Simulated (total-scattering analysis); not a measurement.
# Chemical order in liquid NaCl

Liquid NaCl at 1600 K, in a periodic box of 600 atoms; classical molecular dynamics, Lennard-Jones and Coulomb ion parameters for SPC/E (Joung and Cheatham, J. Phys. Chem. B 112, 9020 (2008)), full charges. The density is 1.12 g/cm³. All curves are averages over 8.4 ps. How it was made: 600 atoms placed at random at 1.56 g/cm³, melted at 1800 K for 8 ps, cooled at 100 K/ps. Whether it lies above its melting point isn't tested.

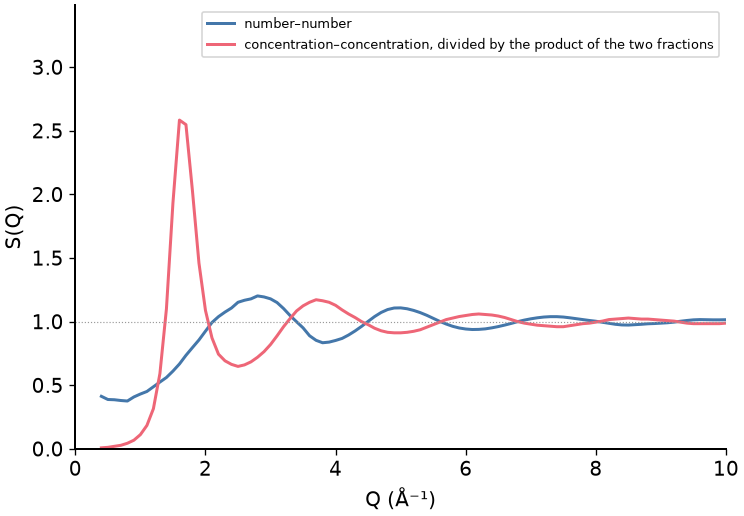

The number–number function only asks where atoms sit, not which kind they are. It is highest at 2.82 Å⁻¹. The concentration function asks how Na and Cl are spread over those places. Its peak of 2.7 at 1.64 Å⁻¹ means that they alternate, in waves of 2π/1.64 = 3.8 Å (like atoms, both kinds taken together, are mostly 4.4 Å apart). In a random mix it would be 1 at every Q.

Unless a measurement is named, the values are calculated.

Cost of the run (LAMMPS, dynamics of 13121 steps in all, NaCl, 600 atoms): 20 s of wall time on 1 thread of Arm Neoverse V2, shared host.
